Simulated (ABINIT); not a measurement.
```xyz
2
Lattice="2.8155 0.0000 0.0000 -0.0130 2.8202 0.0000 -1.1379 -1.1854 4.9240" Properties=species:S:1:pos:R:3 pbc="T T T"
Au   -0.4052   -0.4791    3.8078
Au    2.0699    2.1139    1.1162
```

Space group P-1; a structure from a database of computed crystals, not necessarily the ambient phase; computed pressure about −8 GPa in this cell.

Method: ABINIT 10.8.3, Kohn-Sham DFT of a periodic cell, PBEsol, JTH PAW PBE v2.0.

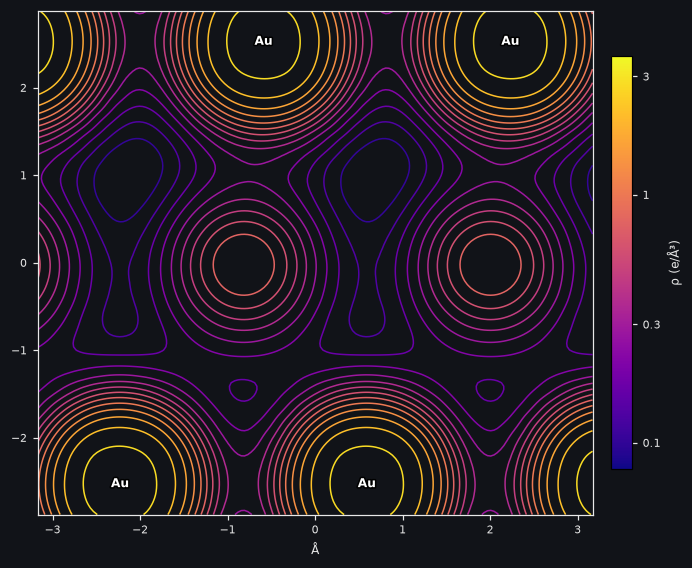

Au. Valence charge density (pseudo) on the (100) plane of the conventional cell.

In a PAW calculation such maps are meaningful between the atoms, not at the nuclei.

### Read the bonding off the picture.

- The section cuts through Au sites.
- Atoms just off the plane (Au, 0.9 Å away) can leave unmarked features too.
- Au–Au (2.82 Å): the density is about 0.32 e/Å³ at the midpoint.
- Between the atoms the lowest density in this plane is 0.08 e/Å³.

The PBEsol single point behind this (2 atoms in its input) took 4.6 min of wall time on one thread of Arm Neoverse V1. The command was `abinit run.abi > log 2>&1`. The host was shared with other jobs, which can slow a run.
